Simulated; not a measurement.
# Run report: C3H14Si3, geometry relaxation (part 1 of 2)

C3H14Si3 (20 atoms in the cell), computed with DFT, PBEsol, plane waves, PAW, no spin polarisation.

The structure derives from an entry of the Crystallography Open Database.

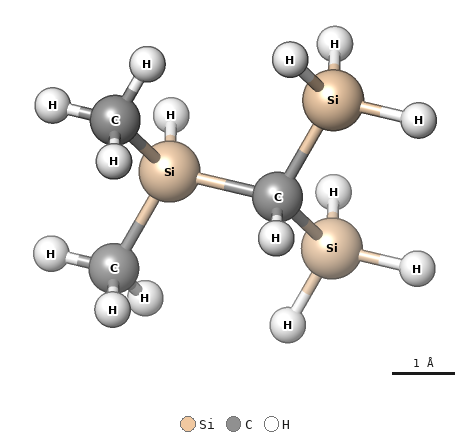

**Figure 1.** The structure as given in the input (ball-and-stick view of the molecule without its box, seen at a tilt). An atom can appear more than once, as a periodic image. Bond lengths as drawn: C–H 1.09 Å, C–Si 1.88 Å and H–Si 1.49 Å.

## Input file
```yaml
crystal:
  lattice:
    - [13.5, 0.0, 0.0]
    - [0.0, 14.3, 0.0]
    - [0.0, 0.0, 11.8]
  atoms:
    - { symbol: Si, position: [0.5, 0.4247198482, 0.5096090603] }
    - { symbol: Si, position: [0.3860812738, 0.6109943792, 0.5096090603] }
    - { symbol: Si, position: [0.6139187262, 0.6109943792, 0.5096090603] }
    - { symbol: C, position: [0.3860812738, 0.3626283379, 0.4564926346] }
    - { symbol: C, position: [0.6139187262, 0.3626283379, 0.4564926346] }
    - { symbol: C, position: [0.5, 0.5489028689, 0.4564926346] }
    - { symbol: H, position: [0.5, 0.4247198482, 0.6358802468] }
    - { symbol: H, position: [0.3860812738, 0.6109943792, 0.6358802468] }
    - { symbol: H, position: [0.2959471512, 0.5618666897, 0.4675825859] }
    - { symbol: H, position: [0.3860812738, 0.7092497581, 0.4675825859] }
    - { symbol: H, position: [0.6139187262, 0.6109943792, 0.6358802468] }
    - { symbol: H, position: [0.7040528488, 0.5618666897, 0.4675825859] }
    - { symbol: H, position: [0.6139187262, 0.7092497581, 0.4675825859] }
    - { symbol: H, position: [0.3860812738, 0.2907502419, 0.487236834] }
    - { symbol: H, position: [0.3201442311, 0.3985673859, 0.487236834] }
    - { symbol: H, position: [0.3860812738, 0.3626283379, 0.3641197532] }
    - { symbol: H, position: [0.6139187262, 0.2907502419, 0.487236834] }
    - { symbol: H, position: [0.6798557689, 0.3985673859, 0.487236834] }
    - { symbol: H, position: [0.6139187262, 0.3626283379, 0.3641197532] }
    - { symbol: H, position: [0.5, 0.5489028689, 0.3641197532] }
basis:
  ecutwfc: 420
kpoints:
  mp_grid: { grid: [1, 1, 1], shift: [0.0, 0.0, 0.0] }
hamiltonian:
  xc: pbesol
scf:
  occupations: { method: tetrahedron_uncorrected }
  convergence: { dr2_threshold: 1.0e-09 }
output:
  forces: true
  eigenvalues: true
relax:
  adjacent_minimum: "off"
  f_tol: 0.03
  max_steps: 40
```

Run on 4 threads of AMD EPYC (Zen 5), 32 GiB of memory available, shared host.

Launched with:
```bash
dft run input.yaml --threads 4 --pin off --max-ram 11264MiB --backend cpu --events-out ev --progress --plain --runs-dir out
```

## Log
```
Warning: scf.occupations.method: one k-point leaves the tetrahedra no width, so the bands are filled by fermi_dirac at 0.0002 eV. In a gap the Fermi level, from which typed energy windows count, stands in the middle, and a product that sums over its own mesh keeps the tetrahedra and counts from the valence top. Type a smearing to choose the width, or fixed for an insulator
Engine: dft, x86_64-unknown-linux-gnu
Pseudopotentials: kind: paw
Pseudopotential: Si, paw, valence charge 4, recommended cutoff 420 eV (normal), Si.paw
Pseudopotential: C, paw, valence charge 4, recommended cutoff 420 eV (normal), C.paw
Pseudopotential: H, paw, valence charge 1, recommended cutoff 420 eV (normal), H.paw
Functional definition: PBEsol
  exchange = pbesol_x
  correlation = pbesol_c
Crystal: 20 atoms, lattice volume = 2277.990 Å³
Basis set: ecut = 420 eV, 44505 PW (Γ), exchange–correlation on 192×192×160 points (8 copies of the dense FFT grid, shifted against one another)
Bands: 39, of which v1, the nominal top of the filled ones, is band 19 counted from 1 (18 counted from 0)
Symmetry: 2 space group operations
Space group: Pm (ITA 6), of the structure as read, at distance tolerance 1.3e-4 Å
k-points: 1
Non-local potential: Si, projectors of the file, l = 0: 2, l = 1: 2, l = 2: 2
Non-local potential: C, projectors of the file, l = 0: 2, l = 1: 2, l = 2: 1
Non-local potential: H, projectors of the file, l = 0: 2, l = 1: 1
PAW form: soft (Blöchl's): semilocal exchange-correlation on the pseudo side does not see the compensation charge
PAW frozen core: Si, regenerated for the run's functional, and the local potential with it (the file was generated under x = pbe(κ = 0.804, μ = 0.2195149727645171), c = pbe(β = 0.06672455060314922))
PAW frozen core: C, regenerated for the run's functional, and the local potential with it (the file was generated under x = pbe(κ = 0.804, μ = 0.2195149727645171), c = pbe(β = 0.06672455060314922))
PAW one-centre angular grid: Si, 110 points (default); XC on 64 Gauss nodes
PAW one-centre angular grid: C, 110 points (default); XC on 64 Gauss nodes
PAW one-centre angular grid: H, 110 points (default); XC on 64 Gauss nodes
Initial density: superposition of atomic densities (neutral atoms: chi_scale 0, normalization atom), corrected by the library's trained network
Initial wavefunctions: pseudopotential atomic-orbital guess
Functional: x = pbesol(κ = 0.804, μ = 0.12345679012345678), c = pbesol(β = 0.046)
SCF iter   1: F=—  HF=-2825.256437 eV  |F-HF|=—  |Δ(HF+E_count)|=         —  Δρ=1.67e-3  dr2=8.22e-2  ethr=1.77e-3  ⟨swp⟩=9.0  Hψ=270  notcnv=0  defer=9
preconditioner: auto → Resta (q_TF=auto, 1.379 Å⁻¹)  ε∞=1.2  [insulator: Δε(μ)=5.985 eV  Ē_g=10.904 eV  σ=0.000 eV  W_gap=1.00  n_scr=86 (ndim 8)  ℏωp=4.8 eV  f_vac=0.842  D(μ)=0.00/eV (n_scr^D=0)  ε∞_Penn≈1.2  vacuum switching on, ρ_ref=8.6e-3 e/Å³]
SCF iter   2: F=—  HF=-2825.261118 eV  |F-HF|=—  |Δ(HF+E_count)|=   4.68e-3  Δρ=7.23e-4  dr2=1.22e-2  ethr=2.16e-4  ⟨swp⟩=3.0  Hψ=68  notcnv=0  defer=16
SCF iter   3: F=—  HF=-2825.267902 eV  |F-HF|=—  |Δ(HF+E_count)|=   6.78e-3  Δρ=3.02e-4  dr2=2.54e-3  ethr=3.21e-5  ⟨swp⟩=3.0  Hψ=50  notcnv=0  defer=16
SCF iter   4: F=—  HF=-2825.270199 eV  |F-HF|=—  |Δ(HF+E_count)|=   2.30e-3  Δρ=8.32e-5  dr2=1.79e-4  ethr=6.68e-6  ⟨swp⟩=4.0  Hψ=52  notcnv=0  defer=16
SCF iter   5: F=—  HF=-2825.270461 eV  |F-HF|=—  |Δ(HF+E_count)|=   2.62e-4  Δρ=2.23e-5  dr2=1.29e-5  ethr=4.71e-7  ⟨swp⟩=5.0  Hψ=55  notcnv=0  defer=16
SCF iter   6: F=—  HF=-2825.270360 eV  |F-HF|=—  |Δ(HF+E_count)|=   1.01e-4  Δρ=6.03e-6  dr2=7.21e-7  ethr=3.39e-8  ⟨swp⟩=6.0  Hψ=54  notcnv=0  defer=16
SCF iter   7: F=—  HF=-2825.270415 eV  |F-HF|=—  |Δ(HF+E_count)|=   5.48e-5  Δρ=1.64e-6  dr2=5.30e-8  ethr=1.90e-9  ⟨swp⟩=6.0  Hψ=76  notcnv=0  defer=16
SCF iter   8: F=—  HF=-2825.270415 eV  |F-HF|=—  |Δ(HF+E_count)|=   9.64e-8  Δρ=4.32e-7  dr2=2.47e-9  ethr=1.39e-10  ⟨swp⟩=3.0  Hψ=44  notcnv=0  defer=16
SCF iter   9: F=-2825.270415 eV  HF=-2825.270415 eV  |F-HF|=1.51e-9  |Δ(HF+E_count)|=   2.92e-8  Δρ=7.75e-8  dr2=1.36e-10  ethr=2.63e-12  ⟨swp⟩=23.0  Hψ=425  notcnv=0
SCF 1 converged in 9 iterations: F = -2825.270415 eV  dr2 = 1.36e-10
  greatest PAW one-centre occupation: 0.653 electrons in one spin orbital (limit 2), on the C atom at site 4 (counted from 0), in its partial waves of l = 0
relax step   1: F+E_penalty+E_count = -2825.27041509 eV  Δ(F+E_penalty+E_count) = +0.000e0 eV  max|allowed force component| = 1.025e0 eV/Å  Δτ_max = 0.0000 Å  (9 SCF iters, accepted)
Initial density: handed on by an earlier stage of this run
Initial wavefunctions: those handed on with the density
iter 1 solved again at ethr=3.56e-4 eV; its pass at ethr=3.10e-3 eV (dr2=1.35e-1 eV) is discarded
SCF iter   1: F=—  HF=-2825.363823 eV  |F-HF|=—  |Δ(HF+E_count)|=         —  Δρ=2.95e-3  dr2=1.41e-1  ethr=3.56e-4  ⟨swp⟩=2.0  Hψ=132  notcnv=0  defer=15
preconditioner: auto → Resta (q_TF=auto, 1.379 Å⁻¹)  ε∞=1.2  [insulator: Δε(μ)=6.136 eV  Ē_g=10.922 eV  σ=0.000 eV  W_gap=1.00  n_scr=86 (ndim 8)  ℏωp=4.8 eV  f_vac=0.843  D(μ)=0.00/eV (n_scr^D=0)  ε∞_Penn≈1.2  vacuum switching on, ρ_ref=8.7e-3 e/Å³]
SCF iter   2: F=—  HF=-2825.329695 eV  |F-HF|=—  |Δ(HF+E_count)|=   3.41e-2  Δρ=1.19e-3  dr2=1.66e-2  ethr=3.56e-4  ⟨swp⟩=4.0  Hψ=47  notcnv=0  defer=15
SCF iter   3: F=—  HF=-2825.328854 eV  |F-HF|=—  |Δ(HF+E_count)|=   8.41e-4  Δρ=5.07e-4  dr2=3.61e-3  ethr=4.37e-5  ⟨swp⟩=3.0  Hψ=49  notcnv=0  defer=15
SCF iter   4: F=—  HF=-2825.328550 eV  |F-HF|=—  |Δ(HF+E_count)|=   3.04e-4  Δρ=1.37e-4  dr2=2.88e-4  ethr=9.50e-6  ⟨swp⟩=3.0  Hψ=51  notcnv=0  defer=15
SCF iter   5: F=—  HF=-2825.328561 eV  |F-HF|=—  |Δ(HF+E_count)|=   1.05e-5  Δρ=3.06e-5  dr2=2.27e-5  ethr=7.58e-7  ⟨swp⟩=3.0  Hψ=69  notcnv=0  defer=16
SCF iter   6: F=—  HF=-2825.328428 eV  |F-HF|=—  |Δ(HF+E_count)|=   1.33e-4  Δρ=9.09e-6  dr2=2.02e-6  ethr=5.98e-8  ⟨swp⟩=4.0  Hψ=51  notcnv=0  defer=16
SCF iter   7: F=—  HF=-2825.328488 eV  |F-HF|=—  |Δ(HF+E_count)|=   5.94e-5  Δρ=2.00e-6  dr2=9.17e-8  ethr=5.32e-9  ⟨swp⟩=4.0  Hψ=51  notcnv=0  defer=16
SCF iter   8: F=—  HF=-2825.328488 eV  |F-HF|=—  |Δ(HF+E_count)|=   6.31e-8  Δρ=5.38e-7  dr2=5.71e-9  ethr=2.41e-10  ⟨swp⟩=4.0  Hψ=45  notcnv=0  defer=16
iter 9 did not close the SCF: its close was put off until two iterations running show no level that it waits for move by more than its bar (scf_convergence_deferred on its scf_iter line)
SCF iter   9: F=-2825.328488 eV  HF=-2825.328488 eV  |F-HF|=4.23e-10  |Δ(HF+E_count)|=   5.96e-9  Δρ=1.40e-7  dr2=3.54e-10  ethr=2.63e-12  ⟨swp⟩=21.0  Hψ=342  notcnv=0
iter 10 did not close the SCF: its close was put off until two iterations running show no level that it waits for move by more than its bar (scf_convergence_deferred on its scf_iter line)
SCF iter  10: F=-2825.328488 eV  HF=-2825.328488 eV  |F-HF|=1.59e-11  |Δ(HF+E_count)|=  5.11e-10  Δρ=3.00e-8  dr2=1.89e-11  ethr=1.00e-12  ⟨swp⟩=4.0  Hψ=149  notcnv=0
SCF iter  11: F=-2825.328488 eV  HF=-2825.328488 eV  |F-HF|=3.64e-12  |Δ(HF+E_count)|=  2.27e-11  Δρ=7.21e-9  dr2=1.33e-12  ethr=1.00e-12  ⟨swp⟩=3.0  Hψ=93  notcnv=0
SCF 2 converged in 11 iterations: F = -2825.328488 eV  dr2 = 1.33e-12
  greatest PAW one-centre occupation: 0.651 electrons in one spin orbital (limit 2), on the C atom at site 4 (counted from 0), in its partial waves of l = 0
relax step   2: F+E_penalty+E_count = -2825.32848767 eV  Δ(F+E_penalty+E_count) = -5.807e-2 eV  max|allowed force component| = 2.703e-1 eV/Å  Δτ_max = 0.0813 Å  (11 SCF iters, accepted)
SCF iter   1: F=—  HF=-2825.338185 eV  |F-HF|=—  |Δ(HF+E_count)|=         —  Δρ=5.06e-4  dr2=4.36e-3  ethr=1.14e-4  ⟨swp⟩=3.0  Hψ=82  notcnv=0  defer=16
preconditioner: auto → Resta (q_TF=auto, 1.379 Å⁻¹)  ε∞=1.2  [insulator: Δε(μ)=6.230 eV  Ē_g=10.962 eV  σ=0.000 eV  W_gap=1.00  n_scr=86 (ndim 8)  ℏωp=4.8 eV  f_vac=0.844  D(μ)=0.00/eV (n_scr^D=0)  ε∞_Penn≈1.2  vacuum switching on, ρ_ref=8.7e-3 e/Å³]
SCF iter   2: F=—  HF=-2825.336935 eV  |F-HF|=—  |Δ(HF+E_count)|=   1.25e-3  Δρ=2.04e-4  dr2=5.11e-4  ethr=1.15e-5  ⟨swp⟩=3.0  Hψ=64  notcnv=0  defer=16
SCF iter   3: F=—  HF=-2825.336895 eV  |F-HF|=—  |Δ(HF+E_count)|=   3.98e-5  Δρ=6.78e-5  dr2=9.55e-5  ethr=1.35e-6  ⟨swp⟩=3.0  Hψ=46  notcnv=0  defer=16
SCF iter   4: F=—  HF=-2825.336742 eV  |F-HF|=—  |Δ(HF+E_count)|=   1.53e-4  Δρ=2.02e-5  dr2=6.56e-6  ethr=2.51e-7  ⟨swp⟩=3.0  Hψ=50  notcnv=0  defer=16
SCF iter   5: F=—  HF=-2825.336750 eV  |F-HF|=—  |Δ(HF+E_count)|=   8.64e-6  Δρ=6.32e-6  dr2=7.51e-7  ethr=1.73e-8  ⟨swp⟩=4.0  Hψ=46  notcnv=0  defer=16
SCF iter   6: F=—  HF=-2825.336806 eV  |F-HF|=—  |Δ(HF+E_count)|=   5.61e-5  Δρ=1.56e-6  dr2=5.66e-8  ethr=1.98e-9  ⟨swp⟩=4.0  Hψ=51  notcnv=0  defer=16
SCF iter   7: F=—  HF=-2825.336806 eV  |F-HF|=—  |Δ(HF+E_count)|=   1.22e-8  Δρ=3.34e-7  dr2=2.64e-9  ethr=1.49e-10  ⟨swp⟩=2.0  Hψ=40  notcnv=0  defer=16
SCF iter   8: F=-2825.336806 eV  HF=-2825.336806 eV  |F-HF|=7.96e-11  |Δ(HF+E_count)|=   1.35e-9  Δρ=6.27e-8  dr2=1.08e-10  ethr=2.63e-12  ⟨swp⟩=18.0  Hψ=296  notcnv=0
SCF 3 converged in 8 iterations: F = -2825.336806 eV  dr2 = 1.08e-10
relax step   3: F+E_penalty+E_count = -2825.33680624 eV  Δ(F+E_penalty+E_count) = -8.319e-3 eV  max|allowed force component| = 8.791e-2 eV/Å  Δτ_max = 0.0198 Å  (8 SCF iters, accepted)
SCF iter   1: F=—  HF=-2825.339775 eV  |F-HF|=—  |Δ(HF+E_count)|=         —  Δρ=5.85e-4  dr2=5.26e-3  ethr=1.80e-4  ⟨swp⟩=3.0  Hψ=79  notcnv=0  defer=16
preconditioner: auto → Resta (q_TF=auto, 1.379 Å⁻¹)  ε∞=1.2  [insulator: Δε(μ)=6.262 eV  Ē_g=10.981 eV  σ=0.000 eV  W_gap=1.00  n_scr=86 (ndim 8)  ℏωp=4.8 eV  f_vac=0.844  D(μ)=0.00/eV (n_scr^D=0)  ε∞_Penn≈1.2  vacuum switching on, ρ_ref=8.7e-3 e/Å³]
SCF iter   2: F=—  HF=-2825.338546 eV  |F-HF|=—  |Δ(HF+E_count)|=   1.23e-3  Δρ=2.51e-4  dr2=8.20e-4  ethr=1.38e-5  ⟨swp⟩=3.0  Hψ=62  notcnv=0  defer=16
SCF iter   3: F=—  HF=-2825.338458 eV  |F-HF|=—  |Δ(HF+E_count)|=   8.82e-5  Δρ=9.87e-5  dr2=2.37e-4  ethr=2.16e-6  ⟨swp⟩=2.0  Hψ=46  notcnv=0  defer=16
SCF iter   4: F=—  HF=-2825.338402 eV  |F-HF|=—  |Δ(HF+E_count)|=   5.56e-5  Δρ=1.76e-5  dr2=4.35e-6  ethr=6.23e-7  ⟨swp⟩=3.0  Hψ=50  notcnv=0  defer=16
SCF iter   5: F=—  HF=-2825.338256 eV  |F-HF|=—  |Δ(HF+E_count)|=   1.46e-4  Δρ=5.95e-6  dr2=8.07e-7  ethr=1.15e-8  ⟨swp⟩=4.0  Hψ=51  notcnv=0  defer=16
SCF iter   6: F=—  HF=-2825.338311 eV  |F-HF|=—  |Δ(HF+E_count)|=   5.49e-5  Δρ=2.09e-6  dr2=1.07e-7  ethr=2.12e-9  ⟨swp⟩=4.0  Hψ=50  notcnv=0  defer=16
SCF iter   7: F=—  HF=-2825.338311 eV  |F-HF|=—  |Δ(HF+E_count)|=   4.47e-8  Δρ=4.47e-7  dr2=4.54e-9  ethr=2.81e-10  ⟨swp⟩=5.0  Hψ=48  notcnv=0  defer=16
SCF iter   8: F=-2825.338311 eV  HF=-2825.338311 eV  |F-HF|=1.31e-10  |Δ(HF+E_count)|=   3.46e-9  Δρ=9.44e-8  dr2=2.34e-10  ethr=2.63e-12  ⟨swp⟩=16.0  Hψ=292  notcnv=0
SCF 4 converged in 8 iterations: F = -2825.338311 eV  dr2 = 2.34e-10
relax step   4: F+E_penalty+E_count = -2825.33831146 eV  Δ(F+E_penalty+E_count) = -1.505e-3 eV  max|allowed force component| = 1.088e-2 eV/Å  Δτ_max = 0.0233 Å  (8 SCF iters, accepted)
```

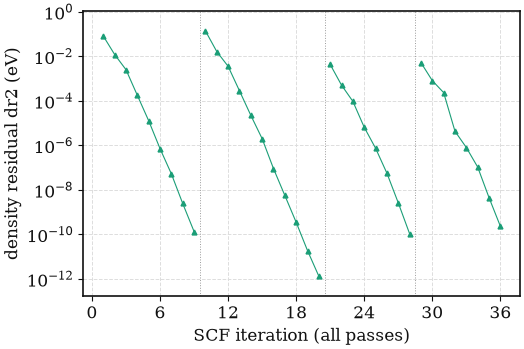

**Figure 2.** Convergence of the self-consistent field: density residual dr2 against the SCF iteration. The dotted lines part the SCF passes of the relaxation: geometry steps, rejected trials and re-solves on a re-selected basis. The passes take 9, 11, 8 and 8 iterations.

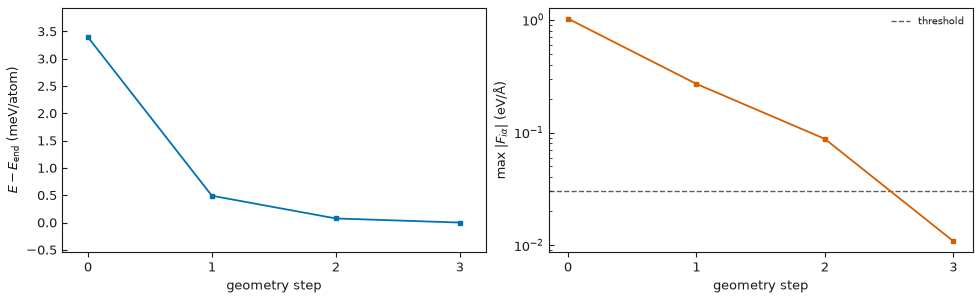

**Figure 3.** Progress of the relaxation, step by step (the first geometry is step 0 here and step 1 in the log).

The run behind this (20 atoms in its input) took 6.3 s of wall time on 4 threads of AMD EPYC 9R45 (Zen 5). The machine was shared, so the time is rough. The program was a development build.
